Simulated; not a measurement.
# Geometry relaxation of Si4C4F (part 1 of 5)

The run: geometry relaxation of Si4C4F (slab, 9 atoms in the cell). Method and program: DFT PBE, scalar-relativistic, plane waves, PAW, PAW set soft_1, spin-polarised.

The structure derives from an entry of the Crystallography Open Database. The input holds or restrains some coordinates. Forces given for the steps count only the free coordinates. Figures and captions count atoms from 1; the log counts them from 0 in places.

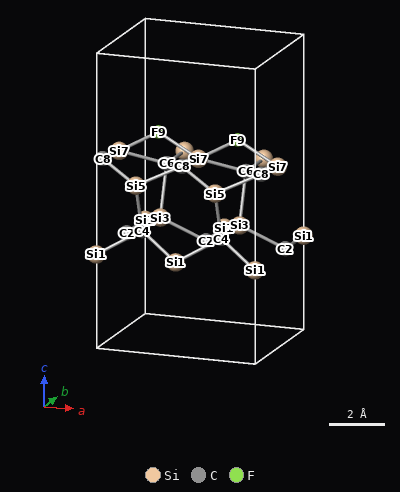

**Figure 1.** The input geometry (ball-and-stick view of the 2 × 1 repeat of the cell, with the vacuum cut short, seen slightly off an axis; atoms are numbered from 1 in the order of the input). An atom can appear more than once, as a periodic image.

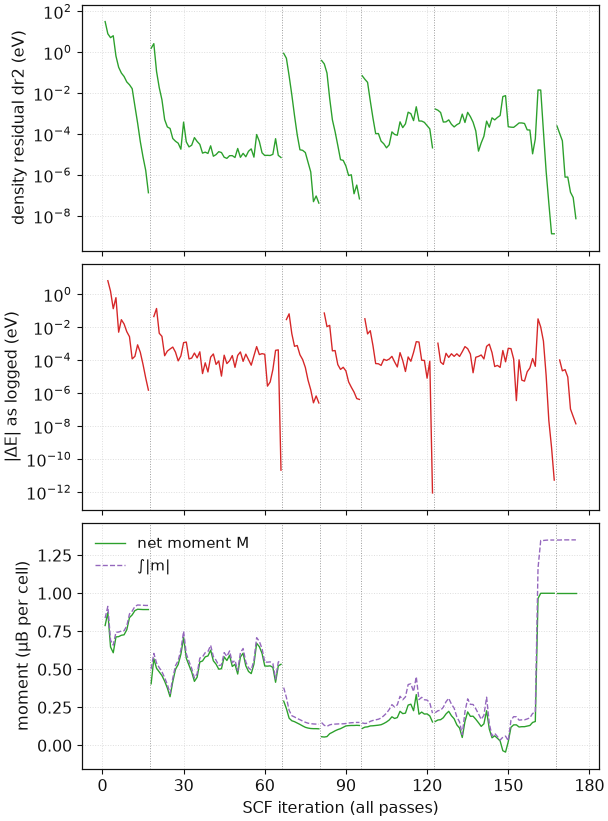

**Figure 2.** Convergence of the self-consistent field: density residual dr2, size of the energy change and magnetic moment against the SCF iteration. The dotted lines part the SCF passes of the relaxation: geometry steps, rejected trials and re-solves on a re-selected basis. The 7 passes take 8 to 49 iterations each, 175 in all. The net moment goes from 0.8 to 1.0 μB per cell, with excursions between 0.0 and 1.0 on the way.

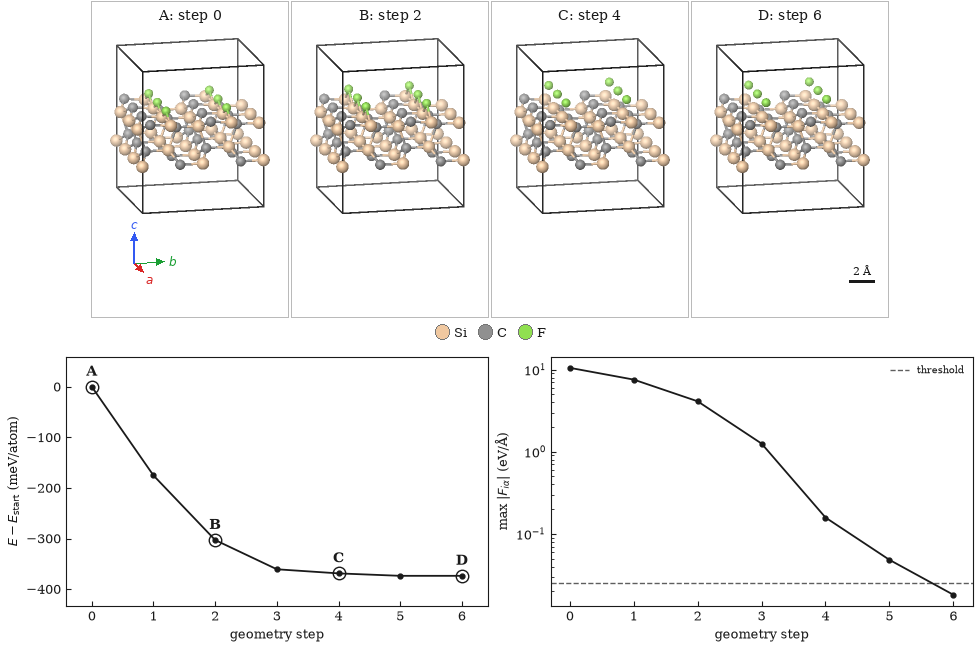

**Figure 3.** Frames of the restrained relaxation (ball-and-stick view of the 3 × 2 repeat of the cell, with the vacuum cut short, seen slightly off an axis) above the curves, on which the letters mark them (the first geometry is step 0 here and step 1 in the log).

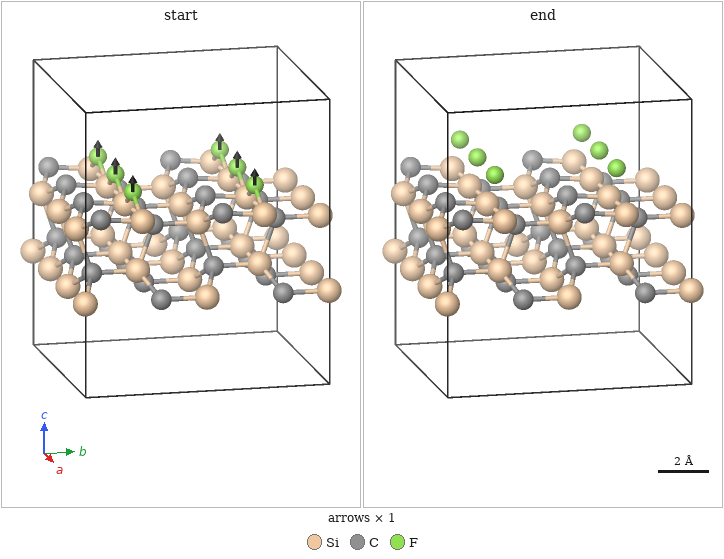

**Figure 4.** Before (left) and after (right) the restrained relaxation, at one scale (ball-and-stick view of the 3 × 2 repeat of the cell, with the vacuum cut short, seen slightly off an axis). The black arrows give the displacements, at true length. The atom that moves furthest is F9 (0.70 Å). Si and C stay in place. The cell doesn't change. Distances before and after: Si7–F9 1.776 → 2.208 Å. The energy falls by 374 meV per atom in 6 geometry steps. Largest force component: 11 eV/Å at the start, 0.018 eV/Å at the end. (Atoms are counted from 1 in the order of the input.)

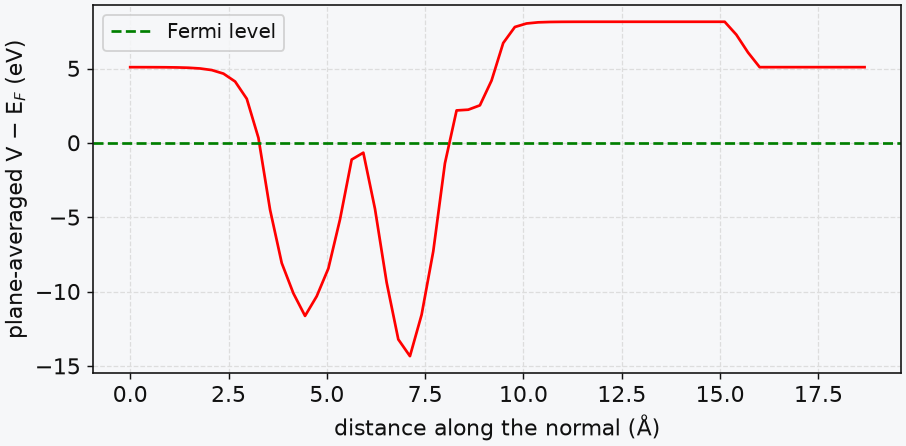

**Figure 5.** Plane average of the electrostatic potential energy of an electron across the cell, from the Fermi level. The vacuum level lies 8.15 eV above the Fermi level on the upper side and 5.09 eV on the lower.

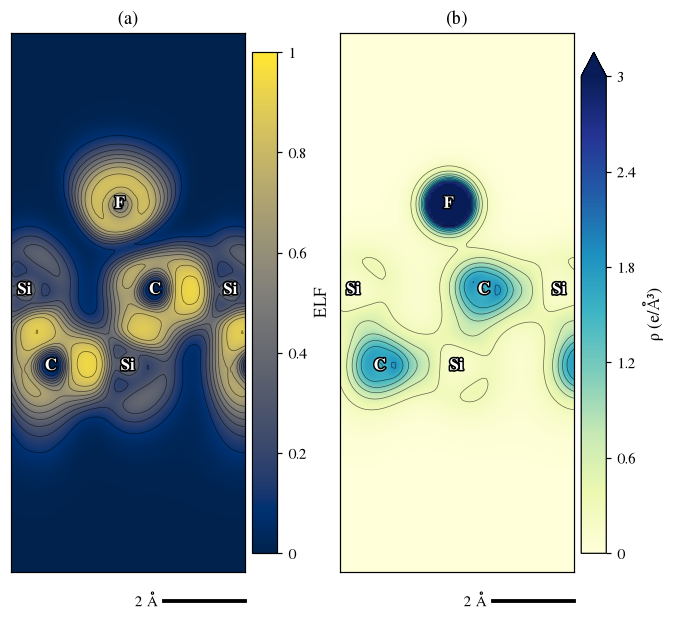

**Figure 6.** (a) ELF; (b) valence pseudo-density on the (100) plane of the calculation cell, a cut from vacuum to vacuum. Atoms in the plane: Si, C and F. Si–C (1.87 Å): the density is about 0.9 e/Å³ at the midpoint; the ELF peaks at about 0.95 between the atoms (a shared electron pair). The density dies away to nearly zero in the vacuum. Core electrons are frozen (PAW), so the fields are smoothed inside the atomic spheres.

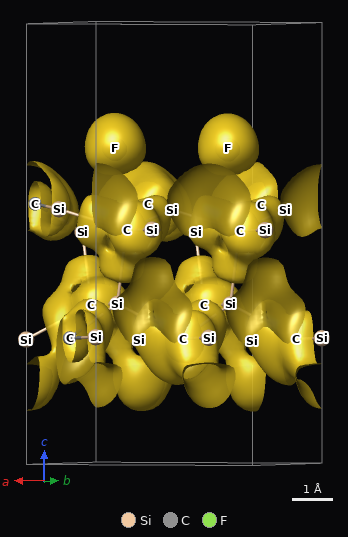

**Figure 7.** Isosurface of the ELF at 0.7 (yellow), seen at an oblique angle. Core shells and regions of very low density are left out. Sticks mark near contacts. Along the contacts the grid gives the following. Si–C (1.74 Å): the ELF peaks at about 0.95 between the atoms, as expected for localised, shared-pair bonding.

These pictures come from the run below.

**Input file**
```yaml
crystal:
  lattice:
    - [3.0920147307, 0.0, 0.0]
    - [0.0, 5.073820934, 0.0]
    - [0.0, 0.0, 18.9686857406]
  atoms:
    - { symbol: Si, position: [0.0, 0.9954360513, 0.210873861] }
    - { symbol: C, position: [0.0, 0.6195639487, 0.210873861] }
    - { symbol: Si, position: [0.5, 0.4954360513, 0.2579297183] }
    - { symbol: C, position: [0.5, 0.1195639487, 0.2579297183] }
    - { symbol: Si, position: [0.5, 0.9936728425, 0.3565277208] }
    - { symbol: C, position: [0.5, 0.6250367734, 0.3569005386] }
    - { symbol: Si, position: [0.0, 0.4650509221, 0.3853429991] }
    - { symbol: C, position: [0.0, 0.1238202505, 0.3937376497] }
    - { symbol: F, position: [0.5, 0.4571535838, 0.4313366484], spin: 1.0 }
basis:
  ecutwfc: 420
kpoints:
  mp_grid: { grid: [9, 5, 1] }
hamiltonian:
  xc: pbe
  pseudopotentials: { kind: paw, paw: { folder: soft_1 } }
scf:
  occupations: { method: gaussian, width: 0.05 }
output:
  forces: true
  eigenvalues: true
  populations: true
  write_density: true
  write_potential: true
  elf: true
  volumetric_format: npy
magnetization:
  spin_polarized: true
relax:
  adjacent_minimum: "off"
  f_tol: 0.025
  max_steps: 16
  constraints: [{ sites: [0, 1, 2, 3, 4, 5, 6, 7] }, { sites: [8], fix: xy }]
efield:
  axis: 3
  dipole_correction: true
  ramp_width: 0.04
```

Launch command:
```bash
dft run input.yaml --threads 2 --pin off --max-ram 6144MiB --backend cpu --events-out ev --progress --plain --runs-dir out
```

**Output**
```
Engine: dft, x86_64-unknown-linux-gnu
Pseudopotentials: kind: paw
Pseudopotential: Si, paw, valence charge 4, recommended cutoff 420 eV (normal), [file]
Pseudopotential: C, paw, valence charge 4, recommended cutoff 420 eV (normal), [file]
Pseudopotential: F, paw, valence charge 7, recommended cutoff 420 eV (normal), [file]
Functional definition: PBE
  parameter kappa = 0.804
  parameter beta = 0.06672455060314922
  exchange = pbe_x(kappa = kappa, mu = beta*pi^2/3)
  correlation = pbe_c(beta = beta)
Crystal: 9 atoms, lattice volume = 297.587 Å³
Basis set: ecut = 420 eV, 5805 PW (Γ), exchange–correlation on 48×72×256 points (8 copies of the dense FFT grid, shifted against one another)
Bands: 29, of which v1, the nominal top of the filled ones, is band 20 counted from 1 (19 counted from 0)
Symmetry: 2 space group operations
k-points: 15 of 45 (time reversal used)
Non-local potential: Si, projectors of the file, l = 0: 2, l = 1: 2, l = 2: 1
Non-local potential: C, projectors of the file, l = 0: 2, l = 1: 2, l = 2: 1
Non-local potential: F, projectors of the file, l = 0: 2, l = 1: 2, l = 2: 1
PAW form: soft (Blöchl's): semilocal exchange-correlation on the pseudo side does not see the compensation charge
PAW one-centre angular grid: Si, 110 points (default); XC on 64 Gauss nodes
PAW one-centre angular grid: C, 110 points (default); XC on 64 Gauss nodes
PAW one-centre angular grid: F, 110 points (default); XC on 64 Gauss nodes
Initial density: superposition of atomic densities (neutral atoms: chi_scale 0, normalization atom)
Starting moments: Σ|m| = 1 μB on 1 of 9 sites
Initial wavefunctions: pseudopotential atomic-orbital guess
Functional: x = pbe(κ = 0.804, μ = 0.2195149727645171), c = pbe(β = 0.06672455060314922)
```

Run time: the PBE relaxation behind this (9 atoms in its input) took 4.9 min of wall time on 2 threads of Intel Xeon 6975P-C (Granite Rapids), with a peak memory of 0.89 GiB. The host was shared, and the program was a development build.
